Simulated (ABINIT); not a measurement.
# Beyond one shot: BeTe (F-43m), part 3 of 3

Aim: iterate the self-energy on BeTe (F-43m) and follow the gap from cycle to cycle.

ABINIT 10.8.3; PBE and many-body steps on it, plane waves. Known limits of the many-body steps: not at the basis limit; exchange with frozen shells missing; no spin-orbit coupling; coarse k mesh.

So far. Step 11 (evGW, cycle 1): Against G0W0 in ABINIT (4×4×4 mesh, 128 bands, screening to 163.3 eV, Godby-Needs plasmon pole), the gap moves by +0.400 eV. Step 14 (evGW, cycle 2): Against the cycle before, the gap moves by +0.024 eV.

## Step 15: Screening, 4×4×4 mesh, 128 bands, screening to 163.3 eV

This step: RPA screening on PBE, plane waves, norm-conserving pseudopotentials.

Contents of run.abi:

```
acell 3*1.0 Angstrom
rprim 
  -0.000000000000 2.831458787600 2.831458787600
  2.831458787600 0.000000000000 2.831458787600
  2.831458787600 2.831458787600 0.000000000000
ntypat 2
znucl 4 52
natom 2
typat 1 2
xred 
  0.000000000000 0.000000000000 0.000000000000
  0.750000000000 0.750000000000 0.750000000000
pp_dirpath "pseudos"
pseudos "Be.upf, Te.upf"
ecut 38
ngkpt 4 4 4
nshiftk 1
shiftk 0 0 0
kptopt 1
chksymbreak 0
istwfk *1
occopt 1
irdwfk 1
optdriver 3
nband 128
ecuteps 6
inclvkb 2
awtr 1
symchi 1
gwcalctyp 10
mbpt_sciss 1.894 eV
nqptdm 1
qptdm 
  0 0 0
indata_prefix "in"
outdata_prefix "out"
tmpdata_prefix "tmp"
```

Run with:

```bash
OMP_NUM_THREADS=1 mpirun -n 8 abinit run.abi > log
```

What it wrote:

```text
.Version 10.8.3 of ABINIT. v10.8.2 released Aug 2026.

 Symmetries : space group F-4 3 m (#216); Bravais cF (face-center cubic)
[... echo of the input left out ...]
== DATASET  1 ==================================================================
-   mpi_nproc: 8, omp_nthreads: 1 (-1 if OMP is not activated)

--- !DatasetInfo
iteration_state: {dtset: 1, }
dimensions: {natom: 2, nkpt: 8, mband: 128, nsppol: 1, nspinor: 1, nspden: 1, mpw: 3479, }
cutoff_energies: {ecut:  38.0, pawecutdg:  -1.0, }
[...]
[... chi0 elements left out ...]
 For q-point:  0.000010 0.000020 0.000030
  dielectric constant =   6.8817
  dielectric constant without local fields =   7.6767

  Average fulfillment of the sum rule on Im[epsilon] for q-point    1 :     95.52  [%]
[... wings left out ...]
== END DATASET(S) ==============================================================
================================================================================

 -outvars: echo values of variables after computation  --------
           etotal      0.0000000000E+00
            nband         128
             nkpt           8
          spgroup         216
 [... the other variables as echoed above ...]

 Calculation completed.
```

Elapsed: 3.2 s, on 8 MPI ranks of Arm Neoverse V2, shared host; peak memory 1.4 GiB; 25 s of CPU time.

This step gave:

| Property | Result |
| --- | --- |
| ε∞ with local fields, on this mesh, along the program's q direction | 6.882 |
| the same without local fields | 7.677 |
| plasma frequency | 24.65 eV |
| plane waves in the screening matrix | 181 |

This screening uses the functional's bands under a rigid shift, the mean opening of the cycle before.

## Step 16: Screening, 4×4×4 mesh, 128 bands, screening to 163.3 eV

This step: RPA screening on PBE from quasiparticle energies, plane waves, norm-conserving pseudopotentials.

run.abi, as its differences from that of step 15:

```diff
@@ -29,7 +29,13 @@
 symchi 1
+irdqps 1
 gwcalctyp 10
-mbpt_sciss 1.894 eV
-nqptdm 1
+nqptdm 7
 qptdm 
-  0 0 0
+  0.2500000000 0.0000000000 0.0000000000
+  0.5000000000 0.0000000000 0.0000000000
+  0.2500000000 0.2500000000 0.0000000000
+  0.5000000000 0.2500000000 0.0000000000
+  -0.2500000000 0.2500000000 0.0000000000
+  0.5000000000 0.5000000000 0.0000000000
+  -0.2500000000 0.5000000000 0.2500000000
 indata_prefix "in"
```

Contents of mrgscr.stdin:

```
2
merged
q0_SCR
out_SCR
1
```

Run with:

```bash
OMP_NUM_THREADS=1 mpirun -n 8 abinit run.abi > log; mrgscr < mrgscr.stdin
```

What it wrote:

```text
.Version 10.8.3 of ABINIT. v10.8.2 released Aug 2026.

 Symmetries : space group F-4 3 m (#216); Bravais cF (face-center cubic)
[... echo of the input left out ...]
== DATASET  1 ==================================================================
-   mpi_nproc: 8, omp_nthreads: 1 (-1 if OMP is not activated)

--- !DatasetInfo
iteration_state: {dtset: 1, }
dimensions: {natom: 2, nkpt: 8, mband: 128, nsppol: 1, nspinor: 1, nspden: 1, mpw: 3479, }
cutoff_energies: {ecut:  38.0, pawecutdg:  -1.0, }
[...]
q-point number  1        q = ( 0.250000, 0.000000, 0.000000) [r.l.u.]
--------------------------------------------------------------------------------
[... chi0 elements left out ...]
  Average fulfillment of the sum rule on Im[epsilon] for q-point    2 :    118.66  [%]

--------------------------------------------------------------------------------
  q-point number  2        q = ( 0.500000, 0.000000, 0.000000) [r.l.u.]
--------------------------------------------------------------------------------
[... chi0 elements left out ...]
  Average fulfillment of the sum rule on Im[epsilon] for q-point    3 :    106.84  [%]

 [... 5 further q-points ...]
```

Run time: 11 s. Hardware: 8 MPI ranks; peak memory 1.3 GiB.

This step gave:

```
plasma frequency                    : 24.65 eV
plane waves in the screening matrix : 181
```

This screening reads the quasiparticle levels of the cycle before.

## Step 17: evGW, cycle 3

This step: evGW on PBE, plane waves, norm-conserving pseudopotentials.

run.abi, as its differences from that of step 16:

```diff
@@ -23,12 +23,10 @@
 irdwfk 1
-optdriver 3
+optdriver 4
 nband 128
-ecuteps 6
-inclvkb 2
-awtr 1
-symchi 1
-irdqps 1
 gwcalctyp 10
-nqptdm 7
-qptdm 
+ecutsigx 38
+symsigma 1
+nkptgw 8
+kptgw 
+  0.0000000000 0.0000000000 0.0000000000
   0.2500000000 0.0000000000 0.0000000000
@@ -40,2 +38,15 @@
   -0.2500000000 0.5000000000 0.2500000000
+bdgw 
+  1 14
+  1 14
+  1 14
+  1 14
+  1 14
+  1 14
+  1 14
+  1 14
+ecuteps 6
+irdscr 1
+ppmodel 1
+irdqps 1
 indata_prefix "in"
```

Run with:

```bash
OMP_NUM_THREADS=1 mpirun -n 8 abinit run.abi > log
```

What it wrote:

```text
.Version 10.8.3 of ABINIT. v10.8.2 released Aug 2026.

 Symmetries : space group F-4 3 m (#216); Bravais cF (face-center cubic)
[... echo of the input left out ...]
== DATASET  1 ==================================================================
-   mpi_nproc: 8, omp_nthreads: 1 (-1 if OMP is not activated)

--- !DatasetInfo
iteration_state: {dtset: 1, }
dimensions: {natom: 2, nkpt: 8, mband: 128, nsppol: 1, nspinor: 1, nspden: 1, mpw: 3479, }
cutoff_energies: {ecut:  38.0, pawecutdg:  -1.0, }
[...]
.  kptgw no:  3; Maximum DeltaE = (   0.151   0.032) for band index:  3
[...]
.  kptgw no:  7; Maximum DeltaE = (  -0.245   0.113) for band index:  6
.  kptgw no:  8; Maximum DeltaE = (  -0.061   0.258) for band index:  3

== END DATASET(S) ==============================================================
================================================================================

 -outvars: echo values of variables after computation  --------
           etotal      0.0000000000E+00
            nband         128
             nkpt           8
          spgroup         216
 [... the other variables as echoed above ...]

 Calculation completed.
```

Wall time 58 s (8 MPI ranks); peak memory 2.5 GiB; 7.7 min of CPU time.

This step gave:

```
quasiparticle gap on the mesh                         : 3.787 eV
gap of the density functional on the mesh             : 2.028 eV
k of the valence top                                  : 0, 0, 0
k of the conduction bottom                            : 0.5, 0.5, 0
least direct quasiparticle gap on the computed points : 5.596 eV
```

Against the cycle before, the gap moves by +0.001 eV.

## Step 18: The runs together

Times are wall times on 8 MPI ranks of Arm Neoverse V2, shared host, good to a factor of about two. A run's time includes the screening step that it read.

```csv
run,mesh,bands,screening cutoff (eV),DFT gap (eV),gap on the mesh (eV),direct (eV),ε∞ used,time
G0W0,4×4×4,128,163.3,2.028,3.362,5.269,8.98,17 s
"evGW0, cycle 1",4×4×4,128,163.3,2.028,3.691,5.498,8.98,70 s
"evGW0, cycle 2",4×4×4,128,163.3,2.028,3.524,5.317,8.98,71 s
"evGW0, cycle 3",4×4×4,128,163.3,2.028,3.541,5.336,8.98,70 s
"evGW0, cycle 4",4×4×4,128,163.3,2.028,3.538,5.333,8.98,70 s
"evGW, cycle 1",4×4×4,128,163.3,2.028,3.762,5.573,7.12,73 s
"evGW, cycle 2",4×4×4,128,163.3,2.028,3.786,5.594,6.90,71 s
"evGW, cycle 3",4×4×4,128,163.3,2.028,3.787,5.596,6.88,72 s
```

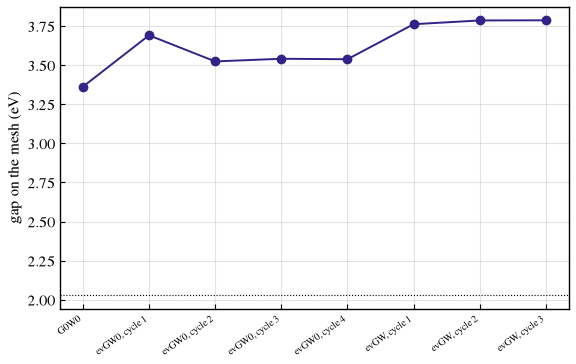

The gap through the cycles; the dotted line is the starting gap.

## Step 19: Results

| Quantity | Value |
| --- | --- |
| G0W0 | 3.362 eV |
| evGW0, cycle 1 | 3.691 eV |
| evGW0, cycle 2 | 3.524 eV |
| evGW0, cycle 3 | 3.541 eV |
| evGW0, cycle 4 | 3.538 eV |
| evGW, cycle 1 | 3.762 eV |
| evGW, cycle 2 | 3.786 eV |
| evGW, cycle 3 | 3.787 eV |
| known limits | not at the basis limit; exchange with frozen shells missing; no spin-orbit coupling; coarse k mesh |

Only the bands that the input lists are updated; the others, empty or deep, keep the functional's energies or take a rigid shift. The evGW loop starts from the last levels of evGW0, so its cycles and time come on top of those. evGW0 ends at 3.54 eV, +0.18 eV from G0W0, after 4 cycles that took 3.8 min beside the first screening; the last moved the gap by 0.003 eV. evGW ends at 3.79 eV, +0.42 eV from G0W0, after 3 cycles that took 3.6 min beside the first screening; the last moved the gap by 0.001 eV. The first cycle of evGW0 takes the full correction, without the factor Z, so it overshoots the one-shot value. Against experiment, by evGW, cycle 3: the gap of 3.79 eV lies +0.99 eV from the measured 2.8 eV (indirect, quoted 1997); the gap of 3.79 eV lies +1.09 eV from the measured 2.7 eV (indirect, quoted 1997). These are gaps on the mesh, at modest bands and cutoff. The calculation has static nuclei and no excitons; a measured gap holds zero-point and thermal motion, which mostly lowers it. Bands and cutoff are finite, so the gap is not at the basis limit. The miss can reach some tenths of an eV and take either sign; the mesh is an error of its own. The 4×4×4 mesh is coarse for this cell, which bears on the long-range parts of exchange and screening. The norm-conserving file of at least one element keeps a d shell over frozen s and p shells of the same row. Exchange with those shells is missing from the self-energy, an error of 0.3 to 0.9 eV in cases checked, whose sign depends on which edge lies on those atoms. In the updated screening the q = 0 part is built from Kohn-Sham bands under a rigid shift, the other q from the quasiparticle levels. The many-body steps are scalar-relativistic: spin-orbit coupling is not in them.

[Paths, hosts, dates, memory and timing lines, banners, echoed tables and standing remarks are left out of the program output.]

[Logs are printed without paths, hosts, clocks, repeated set-up lines and the standing remarks that a program may print on its own settings, such as how far it seeks lower states.]

[Runs of the session that timed out or met a known fault of the program may be left out.]

[Hosts, paths, dates, database ids (printed as entryN), source tags and the programs' standing remarks are cut or masked in the printed files.]

[G0W0 gaps are taken among the corrected bands and points alone; a level outside them can change the order at an edge.]

[Where the unnamed code stands beside ABINIT at settings called matched, ABINIT's density can come from a denser mesh and the files from another edition; pairs whose starting gaps differed by over 0.03 eV were left out, so agreement reads better than it is.]
